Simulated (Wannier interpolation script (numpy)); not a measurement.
# How ZrC turns charge current into spin current

ZrC in the cubic space group Fm3̄m, a = 4.730 Å. The sum runs over 90 × 90 × 90 k-points of a Wannier model, built from a PBE run with spin–orbit coupling in the unnamed code on 5 × 5 × 5 points, with Fermi occupations at 300 K. σ^z_xy is the flow along x of spin along z, driven by a field along y. Values are in (ħ/e) S/cm and double in the other common unit, ħ/2e. In this cubic crystal one number holds for every such set of perpendicular axes, up to the sign.

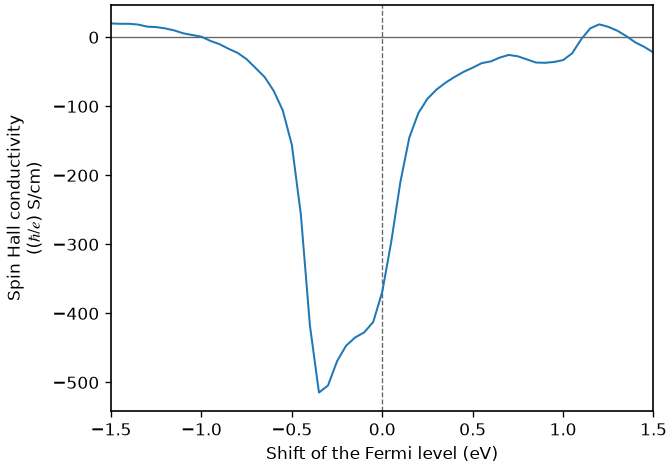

The spin Hall conductivity of the neutral crystal, at zero shift, is −369 (ħ/e) S/cm. It is sensitive to the filling: within 0.1 eV to either side it ranges from −428 to −210 (ħ/e) S/cm. The sign changes at about −1.00, +1.10 and +1.35 eV. The curve lies farthest from zero at −0.35 eV, with −515 (ħ/e) S/cm. Other potentials or Wannier functions can move such values by a tenth or more. Small kinks in the curve can come from the finite mesh. The bands are held fixed while the Fermi level moves. This is the intrinsic part alone; skew scattering and side jump are left out.

Values given without a source come from calculations.

Run time: 49 s on 2 threads of Arm Neoverse V1, shared host (Wannier interpolation script, sums over meshes up to 90×90×90, PBE, spin-orbit, ZrC, 2 atoms, k-mesh 5×5×5, cutoff 420 eV). The earlier runs whose files it reads are not counted.
